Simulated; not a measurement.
# AlAs (F-43m): modes against biaxial strain in the (111) plane, part 3 of 3

Wanted: the shifts of the zone-centre modes of AlAs (F-43m) with strain.

DFT PBE, scalar-relativistic, plane waves, PAW; PAW set soft_1.

So far, highest optical mode at the zone centre (no LO-TO term) (cm⁻¹): step 4 (zone-centre response at rest) 345; step 6 (strain 4 %) 335.

**7. Relaxation of a member: biaxial strain of -4 % in the (111) plane**

The cell takes a biaxial strain of -4 % in the (111) plane. The strained lengths are held, while the rest of the cell and the atoms relax.

Input file input.yaml:

```yaml
crystal:
  lattice:
    - [0.1058667795, 2.8553252891, 2.8553252891]
    - [2.8553252891, 0.1058667795, 2.8553252891]
    - [2.8553252891, 2.8553252891, 0.1058667795]
  atoms:
    - { symbol: Al, position: [-0.0022672729, -0.0022672729, -0.0022672729] }
    - { symbol: As, position: [0.7522672729, 0.7522672729, 0.7522672729] }
  conventional_axes: [[-1, 1, 0], [0, -1, 1], [1, 1, 1]]
kpoints:
  mp_grid: { grid: [12, 12, 12] }
hamiltonian:
  xc: pbe
  pseudopotentials: { kind: paw, paw: { folder: soft_1 } }
scf:
  occupations: { method: fixed }
output:
  forces: true
  stress: true
  eigenvalues: true
relax:
  adjacent_minimum: "off"
  f_tol: 0.001
  max_steps: 60
  cell: { stress_tol: 0.01, fix: [a, b, gamma] }
```

On the command line:

```
> dft run input.yaml --threads 4 --pin off --max-ram 10240MiB --backend cpu --events-out ev --progress --plain --runs-dir out
```

Numbers of over 12 decimals in the logs are rounded to 6 here.

Log:

```text
[...]
Crystal: 2 atoms, lattice volume = 43.970 Å³
Basis set: ecut = 420 eV, 875 PW (Γ), exchange–correlation on 54×54×54 points (8 copies of the dense FFT grid, shifted against one another)
Bands: 13, of which v1, the nominal top of the filled ones, is band 9 counted from 1 (8 counted from 0)
Symmetry: 6 space group operations
[...]
k-points: 189 of 1728 (time reversal used)
[...]
k-point 188: bands = [... 5 lower, -4.3212, 0.5585, 5.8787, 5.8787, 9.1904, 11.4302, 11.4302, 14.4954]
--- Relaxed structure (4 steps of the walk, 4 accepted, 1 SCFs on fresh bases) ---
[...]
cell:  # Å, volume = 44.2060 Å³
    - [0.116269, 2.865727, 2.865727]
    - [2.865727, 0.116269, 2.865727]
    - [2.865727, 2.865727, 0.116269]
  atoms:
    - { symbol: Al, position: [-0.00308828, -0.00308828, -0.00308828] }
    - { symbol: As, position: [0.753088, 0.753088, 0.753088] }
[key lines of the parts left out:]
SCF converged after 5 iterations
Free energy (F): -5394.547370 eV
Fermi energy:    6.599856 eV
P = ⅓ Tr σ = 4.6164 GPa (46.164 kbar)
```

Run time: 9.4 s. Hardware: 4 threads of Intel Xeon Platinum 8375C at 2.90GHz (Ice Lake), shared host; peak memory 0.51 GiB; 36 s of CPU time.

Relaxation path:

```csv
step,energy less that of the first step (eV),largest force component (eV/Å),pressure (GPa),volume (Å³)
1,0.0000,0.0693,5.16,43.97
2,-0.0013,0.0095,4.61,44.21
3,-0.0014,0.0009,4.61,44.21
4,-0.0014,0.0000,4.62,44.21
5*,-0.0014,0.0000,4.62,44.21
```

Relaxation steps marked * repeat the geometry before them on a plane-wave basis chosen anew for their cell, so energy and pressure can jump there.

The run keeps the 6 symmetry operations that it works with, so distortions that break them were not tested.

```csv
"conventional cell, symmetrised",before,after,change
a (Å),3.888,3.888,+0.0 %
b (Å),3.888,3.888,+0.0 %
c (Å),10.075,10.129,+0.5 %
volume (Å³/atom),21.99,22.10,+0.5 %
```

Final coordinates:

```xyz
2
Lattice="0.1163 2.8657 2.8657 2.8657 0.1163 2.8657 2.8657 2.8657 0.1163" Properties=species:S:1:pos:R:3 pbc="T T T"
Al   -0.0181   -0.0181   -0.0181
As    4.4039    4.4039    4.4039
```

Numbers from this step:

| Property | Result |
| --- | --- |
| pressure | 4.616 GPa |
| gap on the k-mesh | 1.093 eV |
| volume per atom | 22.10 Å³ |

The largest force component left is 0.024 meV/Å.

**8. Zone-centre modes of the member: biaxial strain of -4 % in the (111) plane**

The zone-centre modes follow for biaxial strain of -4 % in the (111) plane, with the response to a field.

input.yaml, the sections that differ from step 7:

```yaml
crystal:
  lattice:
    - [0.1162687839, 2.8657272935, 2.8657272935]
    - [2.8657272935, 0.1162687839, 2.8657272935]
    - [2.8657272935, 2.8657272935, 0.1162687839]
  atoms:
    - { symbol: Al, position: [-0.0030882801, -0.0030882801, -0.0030882801] }
    - { symbol: As, position: [0.7530882801, 0.7530882801, 0.7530882801] }
output:
  eigenvalues: true
phonons:
  method: dfpt
  dielectric: true
  rigid_motions: translations
# kpoints, hamiltonian, scf: as in step 7
# relax: removed
```

Log:

```text
[...]
Crystal: 2 atoms, lattice volume = 44.206 Å³
Basis set: ecut = 420 eV, 875 PW (Γ), exchange–correlation on 60×60×60 points (8 copies of the dense FFT grid, shifted against one another)
Bands: 13, of which v1, the nominal top of the filled ones, is band 9 counted from 1 (8 counted from 0)
Symmetry: 6 space group operations
k-points: 476 of 1728 (irreducible under 2 space group operations, time reversal used)
[...]
optical modes at Γ + LO–TO along q̂ = [1.0000, 0.0000, 0.0000]:
      ω (cm⁻¹)  modes    IR ((D/Å)²/amu)
[...]
optical modes at Γ + LO–TO along q̂ = [0.0000, 1.0000, 0.0000]:
      ω (cm⁻¹)  modes    IR ((D/Å)²/amu)
[...]
403.84      1             5.2277
  optical modes at Γ + LO–TO along q̂ = [0.0000, 0.0000, 1.0000]:
      ω (cm⁻¹)  modes    IR ((D/Å)²/amu)
        365.68      1             5.6979
        371.02      1             4.9094
        403.84      1             5.2277
[key lines of the parts left out:]
SCF converged after 9 iterations
Free energy (F): -5394.547370 eV
Fermi energy:    6.599856 eV
```

Elapsed: 34 s, on 4 threads; peak memory 1.2 GiB; 2.1 min of CPU time.

This step gave:

```yaml
sum_rule_residual_before_enforcement: 9.01e-5 eV/Å²
miss_of_the_charge_sum_rule: 0.002659 e
estimated_error_of_the_dielectric_tensor: 0.03256
estimated_error_of_the_born_charges: 0.01757 e
highest_optical_mode_at_the_zone_centre_no_lo_to_term: 371.0 cm⁻¹
lowest_optical_zone_centre_mode: 363.0 cm⁻¹
mean_high_frequency_dielectric_constant: 9.298
largest_born_charge_third_of_the_trace: 2.128 e
mean_static_dielectric_constant: 11.18
top_of_the_zone_centre_spectrum_with_the_field: 403.8 cm⁻¹
```

Without the LO-TO term. Patterns of degenerate modes are one choice out of their space. The modes at Γ (shares of kinetic energy by element, %):

```csv
mode,frequency (cm⁻¹),symmetry,Al %,As %
1,0.0,acoustic,26,74
2,0.0,acoustic,26,74
3,0.0,acoustic,26,74
4,363.0,A1,74,26
5,371.0,E,74,26
6,371.0,E,74,26
```

Transverse modes. Lines of the infrared spectrum (strongest = 100):

```csv
position (cm⁻¹),label,relative intensity
363,A1,61
371,E,100
```

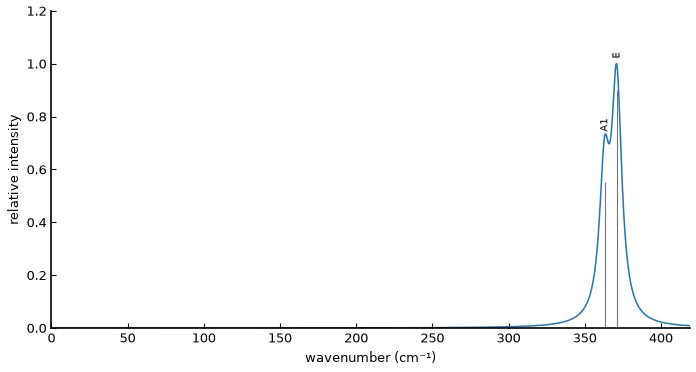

The infrared spectrum, broadened with Lorentzians of width 8 cm⁻¹; bars mark the lines.

Without the LO-TO term the lowest optical mode is real, 363 cm⁻¹, and the highest lies at 371.0 cm⁻¹.

Between step 4 and this run (strain -4 %) the value for the highest optical mode at the zone centre (no LO-TO term) moves from 345 cm⁻¹ to 371 cm⁻¹ (+7 %).

**9. All members side by side**

The members are set side by side, also those not shown above.

Stress is positive in compression; energies are extrapolated to zero smearing, and E0 is that at rest; the axis is the normal of the plane; the edges not held and the atoms are relaxed in each cell. State of the crystal along the series:

```csv
strain (%),in-plane stress (GPa),free strain along [111] (%),E - E0 (meV/atom),gap on mesh (eV),ε∞ along the axis,"ε∞ across the axis, mean",ε0 along the axis,"ε0 across the axis, mean","largest Born charge in size, a third of the trace (e)"
-4,6.923,2.09,38.5,1.093,9.655,9.119,11.86,10.84,2.128
-3,5.04,1.545,21.29,1.225,9.576,9.173,11.75,10.96,2.134
-2,3.259,1.014,9.304,1.339,9.52,9.255,11.66,11.12,2.142
-1,1.58,0.4998,2.289,1.432,9.488,9.364,11.59,11.33,2.151
0,0.006169,0,0,1.505,9.494,9.494,11.56,11.56,2.162
1,-1.467,-0.4739,2.177,1.451,9.497,9.666,11.52,11.86,2.174
2,-2.833,-0.936,8.558,1.388,9.539,9.862,11.51,12.2,2.188
3,-4.095,-1.375,18.88,1.199,9.637,10.08,11.57,12.57,2.203
4,-5.253,-1.794,32.87,1.02,9.756,10.35,11.63,13.02,2.219
```

Without the LO-TO term; optical modes are counted from below at rest and tracked from member to member by their patterns, and modes that stay within 0.3 cm⁻¹ of each other stand once; labels, where given, are those at rest; the edges not held and the atoms are relaxed in each cell. Optical modes along the series:

```csv
strain (%),"optical mode 1 T2, doublet (cm⁻¹)","optical mode 2 T2, singlet (cm⁻¹)"
-4,371,363
-3,365.4,357.8
-2,359.2,353.1
-1,352.5,349
0,345.4,345.4
1,337.8,342.3
2,330,339.7
3,321.8,337.4
4,313.4,335.5
```

Value and slope at zero strain of a cubic (a lower polynomial where under five rows exist) through the rows within 2 % of rest. Slopes at rest:

```csv
mode,frequency (cm⁻¹),shift per percent of strain (cm⁻¹),shift per GPa of compressive stress (cm⁻¹)
"optical mode 1 T2, doublet",345.4,-7.34,4.82
"optical mode 2 T2, singlet",345.4,-3.35,2.2
```

**10. What came out**

| Property | Result |
| --- | --- |
| members | 9 |
| highest optical mode at the zone centre (no LO-TO term), at rest | 345.4 cm⁻¹ |
| biaxial modulus in the (111) plane | 152 GPa |
| optical mode 1 T2, doublet, shift per percent | -7.34 cm⁻¹ |
| optical mode 2 T2, singlet, shift per percent | -3.35 cm⁻¹ |

What this shows: The stress changes by 1.52 GPa for each percent, a biaxial modulus of 152 GPa in the (111) plane. For each percent the free edge responds with -0.49 %. The strain lowers the symmetry: the level at 345.4 cm⁻¹ splits, into 371.0 and 363.0 cm⁻¹ at -4 %. The fastest shift in the table of slopes is -7.3 cm⁻¹ for each percent (optical mode 1 T2, doublet), or 4.8 cm⁻¹ for each GPa of compressive stress. For small strain, the measured shift of a line that Raman or infrared light can see, divided by its slope, estimates the stress, if the state of stress is of this kind. For infrared-active modes these slopes hold for the transverse lines; longitudinal ones carry the field and shift otherwise. With the field response the log warns that the k mesh is coarse for the force constants too, so the frequencies are to be taken as unconverged. These are harmonic frequencies at zero temperature: anharmonic shifts, linewidths and thermal expansion are left out. Only the zone centre was solved, so an instability at another wavevector cannot show here.

[Logs are printed without paths, hosts, clocks, repeated set-up lines and the standing remarks that a program may print on its own settings, such as how far it seeks lower states.]

[Hosts, paths, dates, database ids (printed as entryN), source tags and the programs' standing remarks are cut or masked in the printed files.]
